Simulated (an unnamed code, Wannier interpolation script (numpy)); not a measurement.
# NbW: Hall response under strain, part 2 of 2

How sensitive is the Hall response of NbW to the lattice?

unnamed code; PBE, plane waves, spinors with spin–orbit coupling; Wannier interpolation.

So far, spin Hall conductivity: step 4 (sums over the zone) -615; step 7 (Berry-phase sums) -552.

### Step 8. The state with spin–orbit coupling, the unnamed code

Level of this step: PBE plane-wave DFT on spinors with spin-orbit coupling, PAW potentials (unnamed code).

The cell is changed (volume strain -0.030, counted from the unstrained cell), and the chain is run anew.

The cell differs from the one that the last finished run ended in (a 2.818 → 2.762 Å, b 2.818 → 2.762 Å, c 4.644 → 4.552 Å).

Input file input.yaml:

```yaml
crystal:
  lattice:
    - [1.60109046, -2.25065936, 0.0]
    - [1.60109046, 2.25065936, 0.0]
    - [0.0, 0.0, 4.55204205]
  atoms:
    - { symbol: Nb, position: [0.0, 0.0, 0.0] }
    - { symbol: W, position: [0.5, 0.5, 0.5] }
kpoints:
  mp_grid: { grid: [8, 8, 5] }
  band_path:
    path:
      - [0.0, 0.0, 0.0]
      - [-0.5, 0.5, 0.0]
      - [-0.3765179686, 0.6234820314, 0.0]
      - [0.3765179686, 0.3765179686, 0.0]
      - [0.0, 0.0, 0.0]
      - [0.0, 0.0, 0.5]
    npoints: 15
scf:
  occupations: { method: fermi_dirac, width: 0.05 }
  n_extra_bands: 27
  max_iter: 120
hamiltonian:
  xc: pbe
magnetization:
  noncollinear: true
  spin_orbit: true
output:
  write_bands: true
  eigenvalues: true
checkpoint:
  write: ck
```

The run is started by

```bash
> dft run input.yaml --threads 4 --pin off --max-ram 9216MiB --backend cpu --events-out ev --progress --plain --runs-dir out
```

Numbers of over 12 decimals in the logs are rounded to 6 here.

What it wrote:

```text
[...]
Crystal: 2 atoms, lattice volume = 32.807 Å³
Basis set: ecut = 420 eV, 649 PW (Γ)
Bands: 54, of which v1, the nominal top of the filled ones, is band 27 counted from 1 (26 counted from 0)
Symmetry: 8 space group operations + 8 with time reversal
[...]
k-points: 63 of 320
Projection manifold: j_resolved (fully-relativistic pseudo-atomic orbitals)
[...]
k-point 0: bands = [... 23 lower, 20.2245, 20.2772, 20.2772, 20.5635, 20.5635, 22.3137, 22.3137, 23.4041, ... 23 higher]
  k-point 1: bands = [... 23 lower, 20.0237, 20.2257, 20.2257, 20.8920, 20.8920, 21.2634, 21.2634, 23.1750, ... 23 higher]
  k-point 2: bands = [... 23 lower, 19.5259, 19.6864, 19.6864, 20.0796, 20.0796, 22.0870, 22.0870, 22.8410, ... 23 higher]
  k-point 62: bands = [... 23 lower, 18.8424, 19.8467, 19.8467, 21.4728, 21.4728, 21.9933, 21.9933, 22.6924, ... 23 higher]
[key lines of the parts left out:]
SCF converged after 8 iterations
Magnetization: |M| = 0.0000 μB,  M = (+0.0000, +0.0000, +0.0000) μB
Free energy (F): -14962.825370 eV
Fermi energy:    20.482721 eV
```

Run time: 5.2 s. Hardware: 4 threads of AMD EPYC 9R14 (Zen 4), shared host; peak memory 0.69 GiB.

Read from the output:

```
Fermi energy : 20.48 eV
```

The run, held to time reversal, converged; its Fermi energy lies at 20.48 eV on this program's zero.

### Step 9. The Wannier set

The Wannier step is made anew for this run.

Trial orbitals: Nb 5s, Nb 5p, Nb 4d, W 6s, W 6p and W 5d (36 spinor functions). The windows are counted from the Fermi energy of the run before: outer to 38.5 eV above it, frozen to 3.0 eV.

input.yaml, the sections that differ from step 8:

```yaml
kpoints:
  mp_grid: { grid: [8, 8, 5] }
checkpoint:
  read: ck
output:
  wannier:
    kmesh: [5, 5, 3]
    projections:
      - { species: Nb, l: s, shell: 5 }
      - { species: Nb, l: p, shell: 5 }
      - { species: Nb, l: d, shell: 4 }
      - { species: W, l: s, shell: 6 }
      - { species: W, l: p, shell: 6 }
      - { species: W, l: d, shell: 5 }
    seedname: w
    disentanglement:
      window: [12.61, 59.02]
      frozen_window: [12.61, 23.48]
      conv_tol: 1.0e-07
      mix: 1.0
    minimise: true
    conv_tol: 1.0e-05
    max_iter: 1500
    write_tb: true
# crystal, scf, hamiltonian, magnetization: as in step 8
```

What it wrote:

```text
[...]
Crystal: 2 atoms, lattice volume = 32.807 Å³
Basis set: ecut = 420 eV, 649 PW (Γ)
Bands: 54, of which v1, the nominal top of the filled ones, is band 27 counted from 1 (26 counted from 0)
Symmetry: 8 space group operations + 8 with time reversal
[...]
k-points: 63 of 320
Projection manifold: j_resolved (fully-relativistic pseudo-atomic orbitals)
[...]
WARN: <dir> 2084 periodic images of 2034 elements of H(R) lie 4.88e-4 to 1.95e-3 Å beyond their element's nearest image, near the 9.77e-4 Å window within which an element is shared among its images; whether they share it moves the interpolated H(k) by 6.3e-2 eV (Frobenius norm, root mean square over the Brillouin zone); at the model's own mesh points H(k) does not change
[key lines of the parts left out:]
SCF converged after 2 iterations
Magnetization: |M| = 0.0000 μB,  M = (+0.0000, +0.0000, +0.0000) μB
Free energy (F): -14962.825370 eV
Fermi energy:    20.482716 eV
```

Elapsed: 34 s, on 4 threads; peak memory 0.92 GiB.

Numbers from this step:

| Quantity | Value |
| --- | --- |
| gauge-invariant spread | 34.99 Å² |
| total spread | 41.77 Å² |
| line searches of the spread | 57 |
| subspace iterations | 593 |
| mean miss of frozen states between mesh points | 0.01130 eV |

### Step 10. Sums over the zone

The script again builds its own model from the overlaps and sums it.

Input file berry.in:

```
seed = w
model = projections
fermi_energy = 20.48272
temperature = 100
threads = 4
electrons = 11
meshes = 20 20 12  40 40 24  60 60 36
reduce_mesh = true
outer_window = 12.61 57.66
frozen_window = 12.61 23.48
subspace_iterations = 15
spread_steps = 150
start = atomic
broadening = 0.05
bands_file = bands.tsv
path = 0 0 0  -0.5 0.5 0  -0.37651797 0.62348203 0  0.37651797 0.37651797 0  0 0 0  0 0 0.5
check_window = 1.5
```

The run is started by

```bash
> python berry.py berry.in
```

What it wrote:

```text
Wannier interpolation of Berry-phase quantities

 bands 86, functions 36, k-points 75 (5 5 3), neighbours 8
 states in the outer window: 60 to 68; frozen: 10 to 18
 subspace: Omega_I = 35.6670 A^2 after 15 iterations; least singular value of the projections 3.36e-02; spread descent 150 steps; share on the trial orbitals 0.9885
 total spread 43.2585 A^2
   n      centre (A)                     spread (A^2)
   1    0.8715   -0.0001    0.0000     1.3203
   2    0.0000   -0.6246   -0.6205     1.3442
   3    0.0001    0.6261   -0.6188     1.3439
   4   -0.0004   -0.6245    0.6209     1.3430
   5   -0.8716    0.0001    0.0000     1.3204
   6    0.8716    0.0002    0.0002     1.3201
[...]
sums are averaged over 16 operations of the point group (8 with time reversal)
 Fermi level of the model for 11 electrons at 100 K: 20.4528 eV (-30 meV from the typed one)

 bands on the path within 1.5 eV of the Fermi level: miss against the run's own, r.m.s. 29.5 meV, largest 101 meV (698 levels)
 model ready after 18 s

 anomalous Hall conductivity at the Fermi level (S/cm)
   mesh            T = 0: yz          zx          xy    |  T: yz          zx          xy       seconds   points summed
   20   20   12          0.0         0.0         0.0  |         0.0         0.0         0.0       3.2      4800
   40   40   24          0.0         0.0         0.0  |         0.0         0.0         0.0       5.0      7875
   60   60   36          0.0         0.0         0.0  |         0.0         0.0         0.0      13.5     22575
 mesh 20 20 12: spin Hall z:xy x:yz y:zx    -709.8    -656.2    -759.4; orbital    4454.2    4594.4    4581.0; Nernst   0.000   0.000   0.000
 mesh 40 40 24: spin Hall z:xy x:yz y:zx    -686.7    -673.1    -771.6; orbital    4480.8    4625.8    4581.3; Nernst   0.000   0.000   0.000
 mesh 60 60 36: spin Hall z:xy x:yz y:zx    -683.7    -676.2    -761.8; orbital    4482.8    4612.3    4584.0; Nernst   0.000   0.000   0.000
 largest part removed by the averaging on the shifted mesh 20 20 12 (noise of model and mesh): ahc 5, shc 18, ohc 27

 at the Fermi level, T = 100 K: states below 11.004, density of states 1.154 /eV a cell
[...]
plasma energies xx yy zz (eV):    8.296    8.462    7.905
[...]
spin Hall conductivity ((hbar/e) S/cm); rows current, columns field
   x         0.0        0.0        0.0
             0.0        0.0     -676.2
             0.0      613.9        0.0
   y         0.0        0.0      830.7
             0.0        0.0        0.0
          -761.8        0.0        0.0
   z         0.0     -683.7        0.0
           737.8        0.0        0.0
             0.0        0.0        0.0
 orbital (atom-centred) Hall conductivity ((hbar/e) S/cm); rows current, columns field
   x         0.0        0.0        0.0
             0.0        0.0     4612.3
             0.0    -4764.4        0.0
   y         0.0        0.0    -4519.7
             0.0        0.0        0.0
          4584.0        0.0        0.0
   z         0.0     4482.8        0.0
         -4634.8        0.0        0.0
             0.0        0.0        0.0
[...]
done after 40 s
```

It took 40 s on 4 threads; peak memory 0.45 GiB.

Counting electrons on the dense mesh moves the Fermi energy by -30 meV from the typed one; the mesh and smearing of the self-consistent run and the miss of the model all enter. All sums of the script use the moved value.

The model follows the run's bands within 1.5 eV of the Fermi energy to 30 meV r.m.s. and 101 meV at worst, inside the 50 and 400 meV that were set as limits.

On the meshes from coarse to fine the spin Hall component z:xy at 100 K reads -710, -687 and -684 (hbar/e) S/cm. The last step changes it by under 1 %, so at the Fermi energy the sum has settled for this model.

### Step 11. Trends

```
                 run  spin Hall conductivity ((hbar/e) S/cm)  miss along the path near the Fermi energy, r.m.s. (eV)  core-minutes
          unstrained                                    -615                                                  0.0305           4.7
volume strain +0.030                                    -552                                                  0.0330           4.4
volume strain -0.030                                    -684                                                  0.0295           5.3
```

The runs together, line z:xy. The spin Hall conductivity, z:xy by shift of the Fermi energy, zero at the neutral filling; values in (hbar/e) S/cm:

```
shift of the Fermi energy (eV)  unstrained  volume strain +0.030  volume strain -0.030
                          -1.4        -875                  -758                  -912
                          -1.2       -1176                 -1036                 -1242
                          -1.0        -438                  -801                  -234
                          -0.8        -155                  -144                  -151
                          -0.6        -443                  -402                  -472
                          -0.4        -347                  -356                  -320
                          -0.2        -466                  -389                  -581
                           0.0        -615                  -552                  -684
                           0.2        -796                  -798                  -811
                           0.4        -585                  -609                  -547
                           0.6        -525                  -546                  -503
                           0.8        -534                  -548                  -522
                           1.0        -427                  -430                  -422
                           1.2        -274                  -270                  -289
                           1.4         261                   218                   232
```

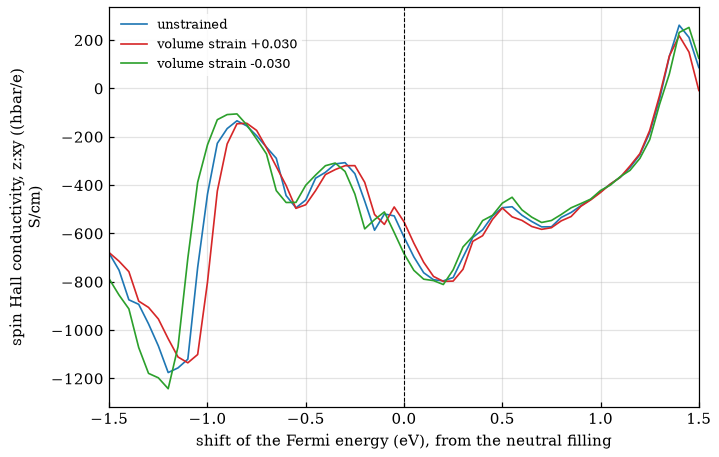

Spin Hall conductivity, z:xy, plotted against shift of the Fermi energy.

The three components z:xy, x:yz and y:zx, in (ħ/e) S/cm:

```
                 run  z:xy  x:yz  y:zx
          unstrained  -615  -682  -708
volume strain +0.030  -552  -661  -713
volume strain -0.030  -684  -676  -762
```

### Step 12. Summary of results

* spin Hall conductivity z:xy, unstrained: -615 (hbar/e) S/cm
* spin Hall conductivity z:xy, volume strain +0.030: -552 (hbar/e) S/cm
* spin Hall conductivity z:xy, volume strain -0.030: -684 (hbar/e) S/cm

What this shows: The component that moves most, z:xy, spans -684 to -552 (ħ/e) S/cm over the 3 runs whose values stand. Atoms moved with the cell and were not relaxed. The key l_leaves_out is set in some of the runs alone, so the orbital Hall values in their logs rest on different operators. Some of the Wannier steps also ran the program's own minimisation, which adds to their cost and isn't used in the sums. Only the intrinsic part is computed; wherever there are carriers, scattering adds side-jump and skew parts of either sign. The cell comes from a database of computed structures and need not be a phase that has been made.

[Logs and program files are shortened in this print: banners, set-up blocks, solver, clock and traceback lines can be left out without a mark of their own.]

[Logs are printed without paths, hosts, clocks, repeated set-up lines and the standing remarks that a program may print on its own settings, such as how far it seeks lower states.]

[Hosts, paths, dates, database ids (printed as entryN), source tags and the programs' standing remarks are cut or masked in the printed files.]

[Where a cell is said to come from a database of computed structures, the database is the Materials Project.]

[Lattice constants of own cells that a recipe calls measured were typed without a cited source.]
